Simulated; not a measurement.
# V_Na in NaF: formation energy and charge states

A Na vacancy (V_Na) in NaF (Fm3̄m), in a supercell of 54 atoms. The energies are HSE06 results of an electronic-structure code. Formation energies are given with chemical potentials of the pure elements. For Na this is the Na-rich limit, where the defect costs the most; under F-rich conditions every energy is 5.64 eV lower. The solid line is the lowest formation energy, dotted lines continue each charge state, and the slope is the charge.

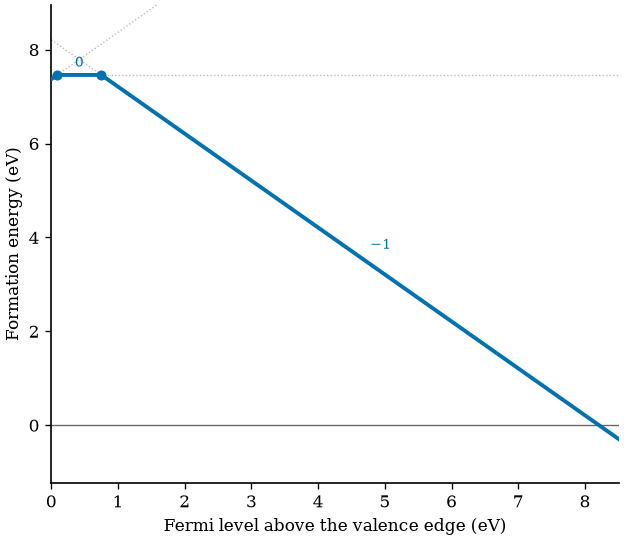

As the Fermi level rises through the gap, the lowest state goes +1 → 0 → −1. The transition levels are ε(+1/0) = 0.09 eV and ε(0/−1) = 0.75 eV above the valence edge. ε(+1/0) lies so close to a band edge that a cell of 54 atoms can't tell it from a shallow level. The formation energy is negative above about 8.2 eV; the crystal would take up the defect until the Fermi level leaves that range.

| charge state | formation energy at the valence edge (eV) | at the conduction edge (eV) |
| --- | --- | --- |
| +1 | 7.37 | 15.88 |
| 0 | 7.46 | 7.46 |
| −1 | 8.21 | −0.30 |

Charge states from +1 to −1 were run. The corrections for finite cell size reach 0.63 eV. The gap is 8.51 eV in HSE06; for gaps this wide it too falls short as a rule.

Values given without a source come from calculations.

Measured cost of this study's runs, whether or not they are used above, on shared hosts:

| run | level | formula | atoms | charge | k-mesh | cutoff | hardware | wall time |
| --- | --- | --- | --- | --- | --- | --- | --- | --- |
| relaxation of atoms, from a saved state | HSE06 | Na26F27 | 53 | -1 | 1×1×1 | 420 eV | 1 × NVIDIA GB200 (shared by up to 2 runs) with 32 threads of Arm Neoverse V2 | 3.2 s |
| relaxation of atoms, from a saved state | HSE06, spin-polarised | Na26F27 | 53 | 0 | 1×1×1 | 420 eV | 1 × NVIDIA GB200 (shared by up to 2 runs) with 32 threads of Arm Neoverse V2 | 44 s |
| relaxation of atoms, from a saved state | HSE06 | Na26F27 | 53 | +1 | 1×1×1 | 420 eV | 1 × NVIDIA GB200 (shared by up to 2 runs) with 32 threads of Arm Neoverse V2 | 26 s |
| relaxation of atoms, from a saved state | HSE06, spin-polarised | Na26F27 | 53 | +1 | 1×1×1 | 420 eV | 1 × NVIDIA GB200 (shared by up to 2 runs) with 32 threads of Arm Neoverse V2 | 2.6 min |
| SCF, from a saved state | HSE06 | Na26F27 | 53 | -1 | 1×1×1 | 420 eV | 1 × NVIDIA GB200 (shared by up to 2 runs) with 32 threads of Arm Neoverse V2 | 3.6 s |
| SCF and fields at the nuclei, from a saved state | HSE06, spin-polarised | Na26F27 | 53 | 0 | 1×1×1 | 420 eV | 1 × NVIDIA GB200 (shared by up to 2 runs) with 32 threads of Arm Neoverse V2 | 26 s |
| SCF, from a saved state | HSE06 | Na26F27 | 53 | +1 | 1×1×1 | 420 eV | 1 × NVIDIA GB200 (shared by up to 2 runs) with 32 threads of Arm Neoverse V2 | 21 s |
| SCF and fields at the nuclei, from a saved state | HSE06, spin-polarised | Na26F27 | 53 | +1 | 1×1×1 | 420 eV | 1 × NVIDIA GB200 (shared by up to 2 runs) with 32 threads of Arm Neoverse V2 | 82 s |
| SCF and bands | HSE06 | NaF | 2 | 0 | 3×3×3 | 420 eV | 1 × NVIDIA GB200 (shared by up to 2 runs) with 32 threads of Arm Neoverse V2 | 5.3 s |
| place-levels (post-processing) | HSE06 | Na26F27 | 53 | 0 | – | – | 32 threads of Arm Neoverse V2 | 0.21 s |

Each time is that of one step. Some steps read the files of earlier runs, which need not all be listed here.
